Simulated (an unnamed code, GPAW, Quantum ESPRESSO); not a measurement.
# Monolayer H-WS2: surface electronic structure, part 6 of 7

Aim: the bands that angle-resolved photoemission would see on monolayer H-WS2, and the vacuum level. Spin–orbit coupling is left out of the bands unless a step names it.

From the literature, measured:
- Band energy, valence band maximum at K, binding energy below Fermi level: 1.59 eV (nanoARPES, EDC fit; CVD island on bilayer graphene/SiC, n-type; 300 K; Relative to Fermi level, so depends on substrate and doping; peak positions vary up to 70 meV on the same substrate). “Nanoscale mapping of quasiparticle band alignment”, 2019, pmc:6650412.
- Band energy, conduction band minimum at K against Fermi level: 0.78 eV (time-resolved ARPES; singly-oriented epitaxial single layer on Au(111), photoexcited; 300 K; Relative to Fermi level set by Au(111) substrate; transiently populated band after photoexcitation; 390 meV resolution.). “Larger than 80\,% Valley Polarization of Free Carriers in Singly-Oriented Single Layer WS2 on Au(111)”, 2019, arxiv:1907.10553.
- Band energy, valence band top at K above that at Gamma, twist angle 43 deg: 0.34 eV (nano-ARPES; CVD monolayer flake 2 transferred onto epitaxial graphene; 70 K; Strained flake on graphene; this energy difference is strain sensitive and was used to determine the strain from DFT). “Strain and Spin-Orbit Coupling Engineering in Twisted WS2/Graphene Heterobilayer”, 2021, pmc:8625993.

unnamed code, Quantum ESPRESSO 7.5 and GPAW 26.7.0; DFT, PBEsol, plane-wave PAW, default files, scalar-relativistic (the session's first sound run).

So far, gap on the k-mesh (eV): step 3 (relaxing the atoms, PBEsol) 1.99; step 5 (Quantum ESPRESSO: self-consistent run) 1.99.

## Step 9: GPAW, plane waves

This step: DFT, PBEsol, PAW datasets of GPAW, plane waves, scalar-relativistic (GPAW 26.7.0).

GPAW, with its own PAW datasets and plane waves, is a further check on the main run's cell.

File run.py:

```python
import json
import numpy as np
from ase import Atoms
from ase.parallel import paropen
from gpaw import GPAW, PW, FermiDirac, Mixer, MixerDif, setup_paths

setup_paths.insert(0, '.')
atoms = Atoms(['S', 'W', 'S'],
              cell=[[3.124153, 0.0, -0.0], [-1.562077, 2.705596, 0.0], [-0.0, -0.0, 18.130357]],
              scaled_positions=[[-0.0, -0.0, 0.586399], [0.666667, 0.333333, 0.499633], [-0.0, -0.0, 0.412931]],
              pbc=(True, True, True))
params = dict(mode=PW(420),
              xc='PBEsol',
              kpts={'size': (12, 12, 1), 'gamma': True},
              occupations=FermiDirac(0.02),
              nbands=-8,
              maxiter=200,
              txt='gs.txt',
              mixer=Mixer(0.05, 8, 80))
atoms.calc = calc = GPAW(**params)
atoms.get_potential_energy()
ef = calc.get_fermi_level()
nk, ns = len(calc.get_ibz_k_points()), calc.get_number_of_spins()
out = dict(free=atoms.get_potential_energy(force_consistent=True), ef=ef, nel=calc.get_number_of_electrons(), cell=atoms.cell[:], frac=atoms.get_scaled_positions(wrap=False),
           eig=[[calc.get_eigenvalues(k, s) for k in range(nk)] for s in range(ns)], forces=atoms.get_forces(apply_constraint=False))
out['v'] = calc.get_electrostatic_potential().mean(axis=(0, 1))
out['site_potential'] = calc.get_atomic_electrostatic_potentials()
dos = calc.dos(shift_fermi_level=False)
e = ef + np.arange(-30, 12, 0.05)
out['e'], out['dos'] = e - ef, dos.raw_dos(e, width=0.12)
kpts = [[0.333333, 0.333333, 0.0], [0.316667, 0.316667, 0.0], [0.3, 0.3, 0.0], [0.283333, 0.283333, 0.0], ..., [0.35, 0.3, 0.0]]  # list cut here
bands = calc.fixed_density(kpts=kpts, symmetry='off', txt='bands.txt', convergence={'bands': -2})
out['band_e'] = [[bands.get_eigenvalues(k, s) for k in range(len(kpts))] for s in range(ns)]
bands.write('bands.gpw', mode='all')
with paropen('out.json', 'w') as f:
    json.dump(out, f, default=lambda a: a.tolist())
```

On the command line:

```sh
> gpaw-setup -f PBEsol S > setup.log
> gpaw-setup -f PBEsol W > setup.log
> OMP_NUM_THREADS=1 mpirun -n 8 gpaw python run.py > run.log
```

Numbers of over 12 decimals in the logs are rounded to 6 here.

Log:

```text
__  _  _
 | _ |_)|_||  |
 |__||  | ||/\| - 26.7.0

units:  Angstrom and eV
cores:  8
OpenMP: True

Versions:

Paths:

Git-hashes:

OMP_NUM_THREADS: 1

Environment variables:
  GPAW_CPUPY:          False
  GPAW_DEBUG:          False
  GPAW_MPI_BACKEND:    cgpaw
  GPAW_MPI_OPTIONS:    None
  GPAW_NO_C_EXTENSION: False
  GPAW_NO_GPU_MPI:     False
  GPAW_TRACE:          False
  GPAW_USE_GPUS:       False

Input parameters:
  mode=PW(ecut=420.0),
  kpts=MonkhorstPack(size=(12, 12, 1), gamma=True),
  maxiter=200,
  mixer=Pulay(name='pulay', nmaxold=8, beta=0.05, weight=80, sigma=0.015, g_ss=None),
  nbands=-8,
  occupations=Occupations(name='fermi-dirac', width=0.02, fixmagmom=False),
  xc=XC(name='PBEsol')

Diagonalizing LCAO Hamiltonian
Converting LCAO to pw mode

       S

            W

       S

Atoms  # Å, Bohr magnetons
|   | symbol |        x |        y |         z |    initial magnetic moments |
|---|--------|----------|----------|-----------|-----------------------------|
| 0 |      S | 0.000000 | 0.000000 | 10.631623 | ( 0.0000,  0.0000,  0.0000) |
| 1 |      W | 1.562078 | 0.901864 |  9.058525 | ( 0.0000,  0.0000,  0.0000) |
| 2 |      S | 0.000000 | 0.000000 |  7.486586 | ( 0.0000,  0.0000,  0.0000) |

Unit cell  # Å
| periodic |         x |         y |         z |   lengths |     angles |
|----------|-----------|-----------|-----------|-----------|------------|
|      yes |  3.124153 |  0.000000 | -0.000000 |  3.124153 |  90.000000 |
|      yes | -1.562077 |  2.705596 |  0.000000 |  3.124153 |  90.000000 |
|      yes | -0.000000 | -0.000000 | 18.130357 | 18.130357 | 120.000007 |

Number of symmetries: 1
Symmetry operations  # r_c * U_cc + t_c -> r_c
|   | kind |            matrix            |
|---|------|------------------------------|
| 0 |  E   |  1, 0, 0,  0, 1, 0,  0, 0, 1 |

BZ-sampling:
  Number of BZ points: 144
  Number of IBZ points: 74

  Monkhorst-Pack size: [12, 12, 1]
  Monkhorst-Pack shift: [0.041667, 0.041667, 0.0]

K-points  # in reciprocal-cell coordinates
|     |                                coordinates |     weight |
|-----|--------------------------------------------|------------|
|   0 | ( -0.00000000,  -0.00000000,   0.00000000) | 0.00694444 |
|   1 | ( -0.00000000,   0.08333333,   0.00000000) | 0.01388889 |
|   2 | ( -0.00000000,   0.16666667,   0.00000000) | 0.01388889 |
|   3 | ( -0.00000000,   0.25000000,   0.00000000) | 0.01388889 |
|   4 | ( -0.00000000,   0.33333333,   0.00000000) | 0.01388889 |
|   5 | ( -0.00000000,   0.41666667,   0.00000000) | 0.01388889 |
|   6 | ( -0.00000000,   0.50000000,   0.00000000) | 0.00694444 |
|   7 | (  0.08333333,  -0.41666667,   0.00000000) | 0.01388889 |
|   8 | (  0.08333333,  -0.33333333,   0.00000000) | 0.01388889 |
|   9 | (  0.08333333,  -0.25000000,   0.00000000) | 0.01388889 |
| ... |                                            |            |
|  73 | (  0.50000000,   0.50000000,   0.00000000) | 0.00694444 |

Plane wave coefficients: 3010
Cutoff: 420.0 eV

Spin-components: 1 (collinear spins)
Bands:           21
Projectors:      16
Spin-degeneracy: 2
Datatype:        complex128

  Storage: CPU
  Wave functions: 74_318_496 bytes (9_289_812 per core)
  Projectors: 81_396_448 bytes (10_174_556 per core)

Parallelization:
  kpt:    8
  domain: 1
  band:   1

Density:
  Valence electrons: 26.0
  Components: 1
  Grid points: [15 15 90]
  Charge: 0.0  # |e|

Potential:
  Grid points: [15 15 90]

species:
  S:
    name:    Sulfur
    Z:       16.0
    valence: 6
    core:    10
    charge:  0.0  # [|e|]
    compensation charges:
      type: gauss
      rc: 0.24  # [Å]
      lmax: 2
    cutoffs:
      filter: 1.77  # [Å]
      core: 1.66  # [Å]
    projectors
    | kind |    occ | energy [eV] | rcut [Å] |
    |------|--------|-------------|----------|
    |   3s |  2.000 |     -17.192 |    0.974 |
    |   3p |  4.000 |      -6.978 |    0.979 |
    |    s |        |      10.020 |    0.974 |
    |    p |        |      20.234 |    0.979 |
    |    d |        |       0.000 |    0.900 |

    Using partial waves for S as LCAO basis

  W:
    name:    Tungsten
    Z:       74.0
    valence: 14
    core:    60
    charge:  0.0  # [|e|]
    compensation charges:
      type: gauss
      rc: 0.40  # [Å]
      lmax: 2
    cutoffs:
      filter: 2.36  # [Å]
      core: 3.02  # [Å]
    projectors
    | kind |    occ | energy [eV] | rcut [Å] |
    |------|--------|-------------|----------|
    |   5s |  2.000 |     -78.864 |    1.344 |
    |   6s |  2.000 |      -5.730 |    1.344 |
    |   5p |  6.000 |     -43.252 |    1.355 |
    |   6p |  0.000 |      -1.338 |    1.355 |
    |   5d |  4.000 |      -4.526 |    1.228 |
    |    d |        |      22.686 |    1.228 |

    Using partial waves for W as LCAO basis

Reference energy: -460323.169833  # eV

eigensolver:
  PPCG
  Converge bands: occupied
  niter=2

density mixing:
  Pulay-Mixer
  Linear mixing parameters: 0.05
  Old densities: 8
  Fourier metric: weight=80, sigma=0.015

occupation numbers:
  Fermi-Dirac:
    width: 0.0200  # eV

poisson solver:
  ecut: 3360.0  # eV

xc functional:
  name: PBEsol with 2 nearest neighbor stencil

convergence criteria:
- Maximum [total energy] change in last 3 cyles: 0.0005 eV / valence electron
- Maximum integral of absolute [dens]ity change: 0.0001 electrons / valence electron
- Maximum integral of absolute [eigenst]ate change: 4e-08 eV^2 / valence electron
maximum number of iterations: 200

SCF iterations
|iter     |      energy | eigst |  dens |
|---------|-------------|-------|-------|
|iter:   1|  -24.144819 | +0.21 |       |
|iter:   2|  -24.117129 | -1.36 | -1.19 |
|iter:   3|  -23.814403 | -1.47 | -1.23 |
|iter:   4|  -23.811905 | -2.95 | -1.59 |
|iter:   5|  -23.813375c| -2.72 | -1.62 |
|iter:   6|  -23.808451c| -2.75 | -1.88 |
|iter:   7|  -23.807624c| -3.55 | -2.19 |
|iter:   8|  -23.807752c| -4.33 | -2.74 |
|iter:   9|  -23.807705c| -4.56 | -2.94 |
|iter:  10|  -23.807705c| -5.38 | -3.60 |
|iter:  11|  -23.807705c| -5.94 | -3.82 |
|iter:  12|  -23.807706c| -6.26 | -3.87 |
|iter:  13|  -23.807706c| -6.96 | -4.58c|
|iter:  14|  -23.807706c| -7.28 | -4.58c|
|iter:  15|  -23.807706c| -7.59c| -5.05c|

Converged in 15 steps
Energy contributions relative to reference atoms: (reference = -460323.169833)

Energy contributions:
  Kinetic:          18.769659
  Coulomb:         -20.103224
  Zero:              0.033106
  External:          0.000000
  Xc:              -22.507248
  Entropy:           0.000000
  Spinorbit:         0.000000
  ----------------------------
  Free energy:     -23.807706
  Extrapolated:    -23.807706

dipole moment: (-6.707498, -19.262553, 0.000072)  # |e|*Ang

Fermi level: -0.077
Eigenvalues  # (at kpt = [-0.000, -0.000, 0.000])
| band index |      eig [eV] | occ [0-2] |
|------------|---------------|-----------|
|          0 |       -74.607 |     2.000 |
|        ... |               |           |
|          5 |       -14.198 |     2.000 |
|          6 |        -7.493 |     2.000 |
|          7 |        -3.744 |     2.000 |
|          8 |        -3.744 |     2.000 |
|          9 |        -3.190 |     2.000 |
|         10 |        -2.436 |     2.000 |
|         11 |        -2.436 |     2.000 |
|         12 |        -1.138 |     2.000 |
|         13 |         2.116 |     0.000 |
|         14 |         2.116 |     0.000 |
|         15 |         2.279 |     0.000 |
|         16 |         2.279 |     0.000 |
|         17 |         4.218 |     0.000 |
|         18 |         4.577 |     0.000 |
|         19 |         4.774 |     0.000 |
|         20 |         5.584 |     0.000 |

Gap: 1.991 eV
Transition (v -> c):
  (s=0, k=52, n=12, [0.33, 0.33, 0.00]) -> (s=0, k=26, n=13, [0.17, 0.17, 0.00])
Direct/indirect transitions are different
Direct gap: 2.032 eV
Transition at: (s=0, k=52, n=12, [0.33, 0.33, 0.00])

Forces  # eV/Ang
|        x |        y |        z |
|----------|----------|----------|
|  0.00001 | -0.00001 |  0.04272 |  # S    0
| -0.00003 |  0.00002 |  0.01996 |  # W    1
|  0.00001 | -0.00001 | -0.06291 |  # S    2

```

Numbers from this step:

- free energy: -23.81 eV
- Fermi energy: -0.07735 eV
- gap on the k-mesh: 1.991 eV
- ionisation potential, upper face: 5.719 eV
- upper vacuum level less the lowest empty level (Kohn–Sham affinity): 3.727 eV
- ionisation potential, lower face: 5.719 eV

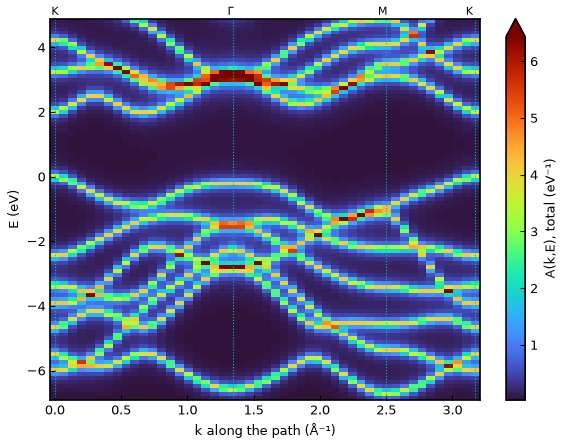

A(k,E), total over k along the path and E. Zero: valence-band maximum.

Peaks of A(k,E) at the labelled points: for each region the eleven nearest the zero at most, each over 6 % of that point's highest, and the highest may be left out; weight and spread sum the levels within three half widths or 0.3 eV, so near peaks share levels. Peaks of the spectral function, the first 40 of 81 rows:

| point | weight on | E (eV) | A (1/eV) | weight near the peak | rms spread of levels (eV) |
| --- | --- | --- | --- | --- | --- |
| K | total | -5.99 | 4.116 | 1 | 0 |
| K | total | -5.51 | 4.125 | 1 | 0 |
| K | total | -4.65 | 4.094 | 1 | 0 |
| K | total | -3.91 | 4.138 | 1 | 0 |
| K | total | -3.35 | 4.072 | 1 | 0 |
| K | total | -2.45 | 4.033 | 1 | 0 |
| K | total | 0.01 | 3.941 | 1 | 0 |
| K | total | 2.03 | 4.013 | 1 | 0 |
| K | total | 3.25 | 4.003 | 1 | 0 |
| K | total | 4.19 | 3.985 | 1 | 0 |
| K | top | -5.99 | 1.065 | 0.257 | 0 |
| K | top | -5.51 | 1.301 | 0.317 | 0 |
| K | top | -4.65 | 1.186 | 0.289 | 0 |
| K | top | -3.91 | 1.18 | 0.283 | 0 |
| K | top | -3.35 | 1.635 | 0.406 | 0 |
| K | top | -2.45 | 1.291 | 0.32 | 0 |
| K | top | 0.01 | 0.535 | 0.135 | 0 |
| K | top | 2.03 | 0.21 | 0.051 | 0 |
| K | top | 3.25 | 1.245 | 0.313 | 0 |
| K | top | 4.19 | 0.723 | 0.18 | 0 |
| K | middle | -5.99 | 0.955 | 0.235 | 0 |
| K | middle | -5.51 | 0.515 | 0.12 | 0 |
| K | middle | -4.65 | 0.937 | 0.229 | 0 |
| K | middle | -3.91 | 1.452 | 0.36 | 0 |
| K | middle | -3.37 | 0.184 | 0.036 | 0 |
| K | middle | -2.45 | 0.883 | 0.219 | 0 |
| K | middle | 0.01 | 2.597 | 0.661 | 0 |
| K | middle | 2.03 | 2.876 | 0.72 | 0 |
| K | middle | 3.25 | 1.235 | 0.305 | 0 |
| K | middle | 4.19 | 2.031 | 0.511 | 0 |
| Γ | total | -6.57 | 3.973 | 1 | 0 |
| Γ | total | -2.81 | 8.026 | 2 | 0 |
| Γ | total | -2.27 | 4.214 | 1 | 0 |
| Γ | total | -1.51 | 8.05 | 2 | 0 |
| Γ | total | -0.21 | 4.034 | 1 | 0 |
| Γ | total | 3.05 | 9.56 | 4 | 0.082 |
| Γ | total | 3.19 | 9.463 | 4 | 0.082 |
| Γ | top | -6.57 | 0.938 | 0.236 | 0 |
| Γ | top | -2.81 | 1.08 | 0.264 | 0 |
| Γ | top | -2.27 | 1.303 | 0.319 | 0 |

From the valence-band maximum. Table of planar mean, electrostatic potential by z:

| z (Å) | planar mean, electrostatic potential (eV) |
| --- | --- |
| 0 | 5.72 |
| 1 | 5.72 |
| 2 | 5.72 |
| 3 | 5.72 |
| 4 | 5.72 |
| 5 | 5.70 |
| 6 | 5.24 |
| 7 | -5.00 |
| 8 | -7.81 |
| 9 | -23.9 |
| 10 | -6.59 |
| 11 | -8.87 |
| 12 | 5.02 |
| 13 | 5.69 |
| 14 | 5.72 |
| 15 | 5.72 |
| 16 | 5.72 |
| 17 | 5.72 |
| 18 | 5.72 |

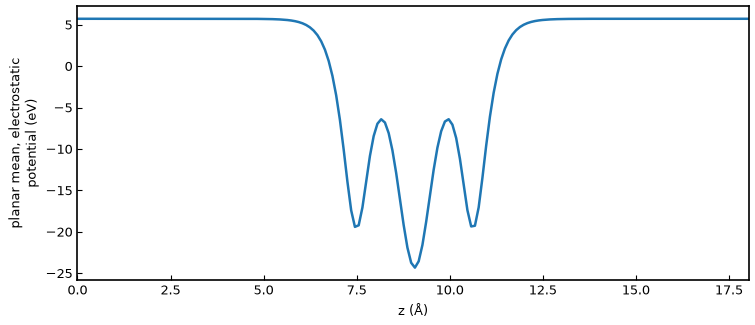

Planar mean, electrostatic potential, plotted against z.

The DOS has structure finer than the step of the table below, so its rows give means over 1 eV, whole bins alone (the curve runs from -16.2 to 5.4 eV). Peaks (eV: height): -12.4: 4.31, -5.8: 3.28, -4.4: 5.05, -3.6: 4.44, -2.0: 4.46, 2.9: 5.19, 3.4: 4.08.

DOS against E, zero at the valence-band maximum; means over each step:

| E (eV) | DOS (states/eV/cell) |
| --- | --- |
| -15 | 0.203 |
| -14 | 0.532 |
| -13 | 2.23 |
| -12 | 1.04 |
| -11 | 0 |
| -10 | 0 |
| -9 | 0 |
| -8 | 0 |
| -7 | 0.205 |
| -6 | 2.07 |
| -5 | 1.59 |
| -4 | 2.63 |
| -3 | 2.05 |
| -2 | 2.78 |
| -1 | 2.17 |
| 0 | 0.511 |
| 1 | 0 |
| 2 | 1.09 |
| 3 | 3.60 |
| 4 | 1.87 |

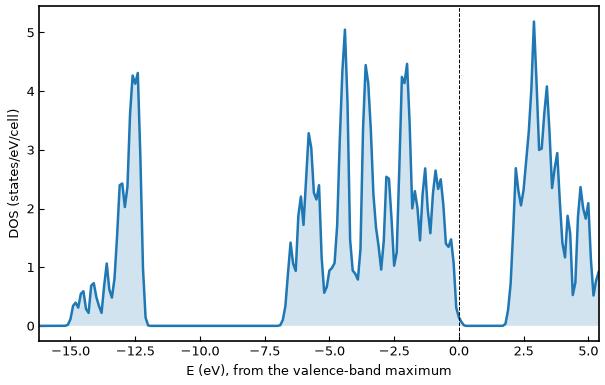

DOS against E.

Levels are drawn here with a half width of 0.08 eV, so heights of A(k,E) don't compare between steps with other widths.

[end of part 6 of 7]

[Logs are printed without paths, hosts, clocks, repeated set-up lines and the standing remarks that a program may print on its own settings, such as how far it seeks lower states.]

[Hosts, paths, dates, database ids (printed as entryN), source tags and the programs' standing remarks are cut or masked in the printed files.]

[Maps of the electrostatic potential energy from the unnamed code leave out the sawtooth potential of an applied field or a dipole correction, so their vacuum need not be flat; work functions include it.]
